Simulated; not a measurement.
# BaTiO3: a frozen normal mode, part 2 of 2

The task, for BaTiO3: freeze in mode 1 at growing amplitude.

DFT PBE+U, scalar-relativistic, plane waves, PAW.

## Step 10: x = 0.250 Å

input.yaml reads:

```yaml
crystal:
  lattice:
    - [0.0, -2.8732815214, -2.8859185184]
    - [-4.0082193262, 2.8732815214, -2.8859185184]
    - [4.0082193262, 2.8732815214, -2.8859185184]
  atoms:
    - { symbol: Ba, position: [0.9919227998, 0.9949354853, 0.9969873145] }
    - { symbol: Ba, position: [0.9919227998, 0.4949354853, 0.4969873145] }
    - { symbol: Ti, position: [0.4802907002, 0.9705122104, 0.5097784898] }
    - { symbol: Ti, position: [0.4802907002, 0.4705122104, 1.0097784898] }
    - { symbol: O, position: [0.5083731845, 0.2853725104, 0.223000674] }
    - { symbol: O, position: [0.5083731845, 0.7853725104, 0.723000674] }
    - { symbol: O, position: [0.5061924539, 0.7766425647, 0.2403582969] }
    - { symbol: O, position: [0.5061924539, 0.2766425647, 0.7403582969] }
    - { symbol: O, position: [0.0170008616, 0.0213139757, 0.4848784781] }
    - { symbol: O, position: [0.0170008616, 0.5213139757, -0.0151215219] }
basis:
  ecutwfc: 420
kpoints:
  mp_grid: { grid: [6, 4, 4] }
hamiltonian:
  xc: pbe
  hubbard: { sites: [{ species: Ti, l: d, u_eff: 4.0 }] }
scf:
  occupations: { method: gaussian, width: 0.05 }
output:
  forces: true
  stress: true
  eigenvalues: true
```

On the command line:

```
$ dft run input.yaml --threads 2 --pin off --max-ram 5120MiB --backend cpu --events-out ev --progress --plain --runs-dir out
```

Standard output (excerpt; [...] marks lines left out):

```text
[...]
SCF converged after 9 iterations
Free energy (F): -20310.888478 eV
[...]
E sigma→0 (E₀):  -20310.888478 eV
Fermi energy:    11.699284 eV
[...]
--- Forces (eV/Å), atoms counted from 1 ---
  atom   1  Ba     0.20703631     0.00018319    -0.04169272
  atom   2  Ba     0.20703631     0.00018319    -0.04169272
  atom   3  Ti    -6.95759629     0.00011673    -0.21433380
  atom   4  Ti    -6.95759629     0.00011673    -0.21433380
  atom   5  O      6.19915065     0.00021124    -0.40712044
  atom   6  O      6.19915065     0.00021124    -0.40712044
  atom   7  O      0.27423002    -0.32641972     0.33173073
  atom   8  O      0.27423002    -0.32641972     0.33173073
[...]
--- Stress (GPa, compression-positive) ---
       29.340847       0.000531      -0.831368
        0.000531       3.158241      -0.005706
       -0.831366      -0.005706       2.690518
  P = ⅓ Tr σ = 11.7299 GPa (117.299 kbar)
--- Band table (eV; the first three rows and the last of 52) ---
[...]
Occupation matrices written to <dir>
```

It took 29 s on 2 threads of Arm Neoverse V2, shared host; peak memory 0.7 GiB.

## Step 11: x = 0.150 Å

input.yaml reads:

```yaml
crystal:
  lattice:
    - [0.0, -2.8732815214, -2.8859185184]
    - [-4.0082193262, 2.8732815214, -2.8859185184]
    - [4.0082193262, 2.8732815214, -2.8859185184]
  atoms:
    - { symbol: Ba, position: [0.9919227998, 0.9953458512, 0.9965769486] }
    - { symbol: Ba, position: [0.9919227998, 0.4953458512, 0.4965769486] }
    - { symbol: Ti, position: [0.4802907002, 0.9783654663, 0.5019252339] }
    - { symbol: Ti, position: [0.4802907002, 0.4783654663, 1.0019252339] }
    - { symbol: O, position: [0.5083731845, 0.2728981431, 0.2354750413] }
    - { symbol: O, position: [0.5083731845, 0.7728981431, 0.7354750413] }
    - { symbol: O, position: [0.5061924539, 0.7693857111, 0.2476151505] }
    - { symbol: O, position: [0.5061924539, 0.2693857111, 0.7476151505] }
    - { symbol: O, position: [0.0170008616, 0.0140268762, 0.4921655776] }
    - { symbol: O, position: [0.0170008616, 0.5140268762, -0.0078344224] }
basis:
  ecutwfc: 420
kpoints:
  mp_grid: { grid: [6, 4, 4] }
hamiltonian:
  xc: pbe
  hubbard: { sites: [{ species: Ti, l: d, u_eff: 4.0 }] }
scf:
  occupations: { method: gaussian, width: 0.05 }
output:
  forces: true
  stress: true
  eigenvalues: true
```

On the command line:

```
$ dft run input.yaml --threads 2 --pin off --max-ram 5120MiB --backend cpu --events-out ev --progress --plain --runs-dir out
```

Standard output (excerpt; [...] marks lines left out):

```text
[...]
SCF converged after 10 iterations
Free energy (F): -20312.080691 eV
[...]
E sigma→0 (E₀):  -20312.080691 eV
Fermi energy:    11.437396 eV
[...]
--- Forces (eV/Å), atoms counted from 1 ---
  atom   1  Ba     0.05552715     0.00010784    -0.02041908
  atom   2  Ba     0.05552715     0.00010784    -0.02041908
  atom   3  Ti    -1.55023458     0.00005261    -0.20928869
  atom   4  Ti    -1.55023458     0.00005261    -0.20928869
  atom   5  O      1.34082316     0.00001921    -0.05218108
  atom   6  O      1.34082316     0.00001921    -0.05218108
  atom   7  O      0.07608269    -0.13986510     0.14106638
  atom   8  O      0.07608269    -0.13986510     0.14106638
[...]
--- Stress (GPa, compression-positive) ---
        9.155338       0.000254       0.553374
        0.000254       1.237881      -0.003499
        0.553375      -0.003499       1.017308
  P = ⅓ Tr σ = 3.8035 GPa (38.035 kbar)
--- Band table (eV; the first three rows and the last of 52) ---
[...]
Occupation matrices written to <dir>
```

It took 30 s on 2 threads of Arm Neoverse V2, shared host; peak memory 0.7 GiB.

## Step 12: x = 0.050 Å

input.yaml reads:

```yaml
crystal:
  lattice:
    - [0.0, -2.8732815214, -2.8859185184]
    - [-4.0082193262, 2.8732815214, -2.8859185184]
    - [4.0082193262, 2.8732815214, -2.8859185184]
  atoms:
    - { symbol: Ba, position: [0.9919227998, 0.995756217, 0.9961665828] }
    - { symbol: Ba, position: [0.9919227998, 0.495756217, 0.4961665828] }
    - { symbol: Ti, position: [0.4802907002, 0.9862187222, 0.494071978] }
    - { symbol: Ti, position: [0.4802907002, 0.4862187222, 0.994071978] }
    - { symbol: O, position: [0.5083731845, 0.2604237758, 0.2479494086] }
    - { symbol: O, position: [0.5083731845, 0.7604237758, 0.7479494086] }
    - { symbol: O, position: [0.5061924539, 0.7621288576, 0.254872004] }
    - { symbol: O, position: [0.5061924539, 0.2621288576, 0.754872004] }
    - { symbol: O, position: [0.0170008616, 0.0067397767, 0.4994526771] }
    - { symbol: O, position: [0.0170008616, 0.5067397767, -0.0005473229] }
basis:
  ecutwfc: 420
kpoints:
  mp_grid: { grid: [6, 4, 4] }
hamiltonian:
  xc: pbe
  hubbard: { sites: [{ species: Ti, l: d, u_eff: 4.0 }] }
scf:
  occupations: { method: gaussian, width: 0.05 }
output:
  forces: true
  stress: true
  eigenvalues: true
```

On the command line:

```
$ dft run input.yaml --threads 2 --pin off --max-ram 5120MiB --backend cpu --events-out ev --progress --plain --runs-dir out
```

Standard output (excerpt; [...] marks lines left out):

```text
[...]
SCF converged after 10 iterations
Free energy (F): -20312.260107 eV
[...]
E sigma→0 (E₀):  -20312.260107 eV
Fermi energy:    11.269859 eV
[...]
--- Forces (eV/Å), atoms counted from 1 ---
  atom   1  Ba     0.00331955     0.00000374    -0.00649596
  atom   2  Ba     0.00331955     0.00000374    -0.00649596
  atom   3  Ti    -0.05478113    -0.00075822    -0.02812556
  atom   4  Ti    -0.05478113    -0.00075822    -0.02812556
  atom   5  O      0.04784119     0.00016914    -0.00144256
  atom   6  O      0.04784119     0.00016914    -0.00144256
  atom   7  O      0.00174960    -0.01825343     0.01818095
  atom   8  O      0.00174960    -0.01825343     0.01818095
[...]
--- Stress (GPa, compression-positive) ---
        0.919581      -0.000326       0.353138
       -0.000326       0.151778      -0.001509
        0.353138      -0.001509       0.152922
  P = ⅓ Tr σ = 0.4081 GPa (4.081 kbar)
--- Band table (eV; the first three rows and the last of 52) ---
[...]
Occupation matrices written to <dir>
```

It took 28 s on 2 threads of Arm Neoverse V2, shared host; peak memory 0.71 GiB.

## Step 13: All points together

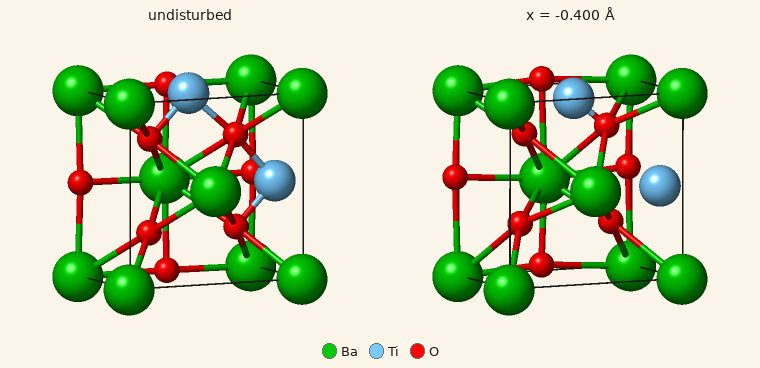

The undisturbed cell and the costliest point of the scan, at one scale, with neighbouring cells.

The scan, with free energies counted from the undisturbed cell:

| x (Å) | ΔE (meV/cell) | force along the mode (eV/Å) | pressure (GPa) | gap on the mesh (eV) |
| --- | --- | --- | --- | --- |
| -0.400 | 9000.2 | 92.072 | 36.0 | 3.52 |
| -0.200 | 567.4 | 11.234 | 7.1 | 3.06 |
| 0.000 | 0.0 | 0.000 | 0.0 | 2.52 |
| 0.050 | 1.8 | -0.169 | 0.4 | 2.62 |
| 0.100 | 35.5 | -1.447 | 1.6 | 2.87 |
| 0.150 | 181.2 | -4.809 | 3.8 | 2.96 |
| 0.250 | 1373.4 | -21.788 | 11.7 | 3.17 |
| 0.300 | 2833.4 | -37.587 | 17.9 | 3.28 |
| 0.350 | 5243.4 | -60.106 | 25.8 | 3.41 |

Not run, since symmetry makes them alike: 0.400 repeats -0.400, -0.300 repeats 0.300, 0.200 repeats -0.200, -0.100 repeats 0.100. Energy, pressure and gap are the same there.

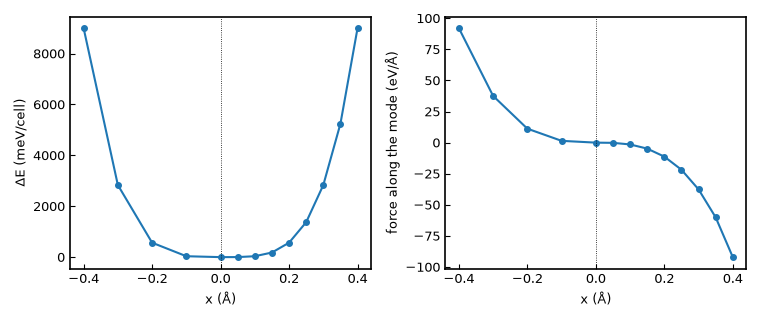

ΔE and force along the mode along the scan; points alike by symmetry are filled in.

## Step 14: Results

This closing draws on all 2 parts.

```
                                          quantity          value
                   harmonic wavenumber of the mode       36i cm⁻¹
the same from the force at an amplitude of 0.050 Å       100 cm⁻¹
 step 8, run with ecutwfc 29.4 Ry (against step 7)  +4.8 meV/atom
```

The force at the smallest amplitude gives 100 cm⁻¹ against 36i cm⁻¹ from the phonon run; the difference shows that the curve is already anharmonic at that amplitude. No sampled point lies below the undisturbed cell. The gap on the mesh stays between 2.52 and 3.52 eV. Where forces pass 15 eV/Å atoms stand far too close, the PAW spheres overlap strongly and those numbers are rough.
